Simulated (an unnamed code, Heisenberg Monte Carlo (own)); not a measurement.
# From J_ij to an ordering temperature, by hand: MnS in P6_3mc, not its usual structure

Given the computed couplings of MnS in P6_3mc, not its usual structure, work out by hand what they imply, and check the program's own numbers.

Main program and level: unnamed code; PBEsol with U = 4 eV on Mn d; plane-wave spin-polarised DFT, collinear, default PAW files, exchange couplings from one run's states.

In doubt: warnings of the run leave room for a lower electronic state (unnamed code), so energies may not be the lowest and differences between runs may mislead; couplings from runs with rigid moments are approximate, which bears on exchange couplings and what follows from them.

### 1. The starting structure

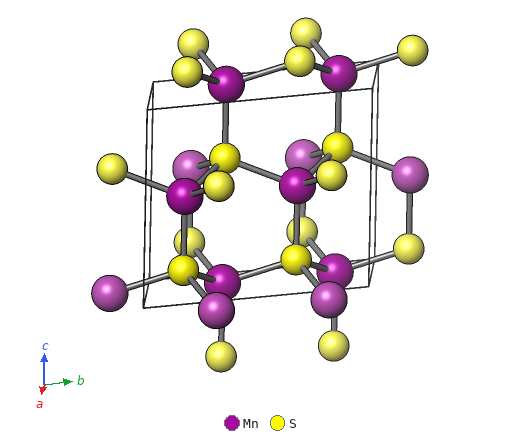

The starting structure, seen slightly off an axis (manganese purple, sulfur yellow). Some periodic images of atoms are drawn too.

### 2. The couplings

Input file input.yaml:

```yaml
crystal:
  lattice:
    - [3.9535769233, 0.0, 0.0]
    - [-3.9535769234, 6.8477961028, 0.0]
    - [0.0, 0.0, 6.34252886]
  atoms:
    - { symbol: Mn, position: [0.33333333, 0.333333335, 0.99884467], spin: 4.2 }
    - { symbol: Mn, position: [0.33333333, 0.833333335, 0.99884467], spin: -4.2 }
    - { symbol: Mn, position: [0.66666667, 0.166666665, 0.49886144], spin: -4.2 }
    - { symbol: Mn, position: [0.66666667, 0.666666665, 0.49886144], spin: 4.2 }
    - { symbol: S, position: [0.66666667, 0.166666665, 0.1261543] }
    - { symbol: S, position: [0.66666667, 0.666666665, 0.1261543] }
    - { symbol: S, position: [0.33333333, 0.333333335, 0.6261406] }
    - { symbol: S, position: [0.33333333, 0.833333335, 0.6261406] }
magnetization:
  spin_polarized: true
kpoints:
  mp_grid: { grid: [8, 4, 4] }
  band_path:
    path:
      - [0.0, 0.0, 0.0]
      - [-0.5, 0.5, 0.0]
      - [-0.5, 1.0, 0.0]
      - [0.0, 0.5, 0.0]
      - [0.0, 0.0, 0.0]
      - [0.0, 0.0, -0.5]
      - [-0.5, 0.5, -0.5]
    npoints: 11
hamiltonian:
  xc: pbesol
  hubbard:
    sites: [{ species: Mn, l: d, u_eff: 4.0, starting_ns: occupation_matrices }]
scf:
  occupations: { method: fermi_dirac, width: 0.1 }
  lower_state_search: "off"
output:
  write_bands: true
  eigenstates:
    nscf_kmesh: { grid: [8, 4, 4] }
    top_band: c63
    exchange_couplings: { magnetic: [{ species: Mn }] }
checkpoint:
  read: ground.run
```

Run with:

```sh
$ dft run input.yaml --threads 4 --pin off --max-ram 8192MiB --backend cpu --events-out ev --progress --plain --runs-dir out
```

Numbers of over 12 decimals in the logs are rounded to 6 here.

The log of the run:

```text
[...]
k-point 0 ↑: bands = [... 38 lower, 6.0131, 6.0394, 6.0840, 6.2066, 9.0903, 9.3700, 10.0067, 10.1581, ... 15 higher]
  k-point 1 ↑: bands = [... 38 lower, 5.8480, 5.9561, 6.0813, 6.1773, 9.5060, 9.5609, 10.0952, 10.2068, ... 15 higher]
  k-point 2 ↑: bands = [... 38 lower, 5.9306, 5.9306, 6.1150, 6.1150, 9.8266, 9.8266, 10.0775, 10.0775, ... 15 higher]
  k-point 38 ↓: bands = [... 38 lower, 4.9126, 4.9126, 5.6447, 5.6447, 9.6017, 9.6017, 9.9328, 9.9328, ... 15 higher]
Occupation matrices written to <dir>
[key lines of the parts left out:]
SCF converged after 13 iterations
Magnetization: -0.0000 μB (42.0000 up, 42.0000 down)
Free energy (F): -19014.789151 eV
Fermi energy:    7.765188 eV
```

It took 12 min on 4 threads of Arm Neoverse V1, shared host; peak memory 2.5 GiB.

This run about the antiferromagnetic state, at constrained moments, gave the couplings below. The convention is E = −Σ J_ij e_i·e_j over ordered pairs of unit vectors, so every pair counts twice and J > 0 favours parallel moments. The Mn atoms that carry the moments see the same couplings, so one of them stands for all; s is +1 for neighbours whose moment is parallel in this state and −1 for opposed ones.

```csv
distance (Å),neighbours z,s,J (meV)
3.91,2,+1,-5.51
3.91,4,-1,-5.91
3.95,2,+1,-5.98
3.95,4,-1,-5.74
```

Shells beyond 3.95 Å are left out: from this cut on the running sum stays, over the next shells, within 2.5 % of the sum out to 9.8 Å, so closeness to the program's value is partly built in; the exercise shows the formula.

### 3. Mean-field temperature

In mean field each spin sees h = 2 J₀ m along its own direction, with J₀ = Σ z s J (the 2 comes from counting each pair twice). For classical unit spins m = coth x − 1/x with x = h/k_BT, which is x/3 for small x, so order sets in at k_BT = 2 J₀/3.

| distance (Å) | z × s × J | term (meV) | running J₀ (meV) | 2 J₀/3k_B (K) |
| --- | --- | --- | --- | --- |
| 3.91 | 2 × (+1) × (-5.51) | -11.0 | -11.0 | -85.3 |
| 3.91 | 4 × (-1) × (-5.91) | 23.6 | 12.6 | 97.6 |
| 3.95 | 2 × (+1) × (-5.98) | -12.0 | 0.660 | 5.11 |
| 3.95 | 4 × (-1) × (-5.74) | 23.0 | 23.6 | 183 |

With k_B = 0.08617 meV/K: T = 2 × 23.62 / (3 × 0.08617) = 183 K. The program, summing all shells, gives 183 K.

### 4. A check against total energies

The energy of a collinear order is −Σ z s J a spin, with the signs s of that order. Summed by program over every pair out to 9.8 Å, against the free energies of self-consistent runs at a smearing of 0.1 eV (meV a magnetic atom, above «antiferro q=(0,1/2,0) +−−+»; q in fractions of the reciprocal vectors of the smallest cell):

| typed order | from the couplings | self-consistent | largest moment (μB) |
| --- | --- | --- | --- |
| antiferro q=(0,1/2,1/2) +−+− | 12.2 | 12.1 | 4.22 |
| antiferro q=(0,1/2,0) +−+− | 25.8 | 25.2 | 4.23 |
| antiferro +− | 24.6 | 26.6 | 4.23 |
| antiferro q=(0,0,1/2) +−+− | 57.4 | 60.6 | 4.25 |
| ferro ++ | 93.4 | 102 | 4.29 |

### 5. Outcome

| Item | Value |
| --- | --- |
| J₀ from the table | 23.6 meV |
| mean-field temperature by hand | 183 K |
| mean-field temperature of the program | 183 K |

What this shows: The table gives J₀ = 23.6 meV and a mean-field temperature of 183 K, 0.078 % from the program's value. Summed by distance, the neighbours at 3.91 Å support the order most, with 12.6 meV. The negative terms, 2 of 4, work against the order and lower J₀ by 23.0 meV together. The couplings miss the energies of the other orders by up to 9 %; leaving out the last 1 Å of pairs moves the sums by up to 0.110 meV. Fluctuations lower the estimate: 62.3 K by Monte Carlo (own code), smoothed heat-capacity peak, against 183 K in mean field.

What this leaves open: In sibling runs with other settings (the kind of rotation, the Hubbard U, the functional and Hund's J; 7 of 7 at rigid moments) this order is in none of them the lowest by its couplings. This exercise is set only for crystals whose listed pairs give the program's mean-field value within 4 %, so that agreement is no test of the method. Temperatures are for classical spins of fixed length. The cell is a computed entry of a database, at its computed volume; whether it is the phase that this substance takes at low temperature was not checked, so the results belong to this structure alone. The program's own search for lower states was off in the run that this rests on.

[Logs and program files are shortened in this print: banners, set-up blocks, solver, clock and traceback lines can be left out without a mark of their own.]

[Logs are printed without paths, hosts, clocks, repeated set-up lines and the standing remarks that a program may print on its own settings, such as how far it seeks lower states.]

[Hosts, paths, dates, database ids (printed as entryN), source tags and the programs' standing remarks are cut or masked in the printed files.]

[Where a cell is said to come from a database of computed structures, the database is the Materials Project.]
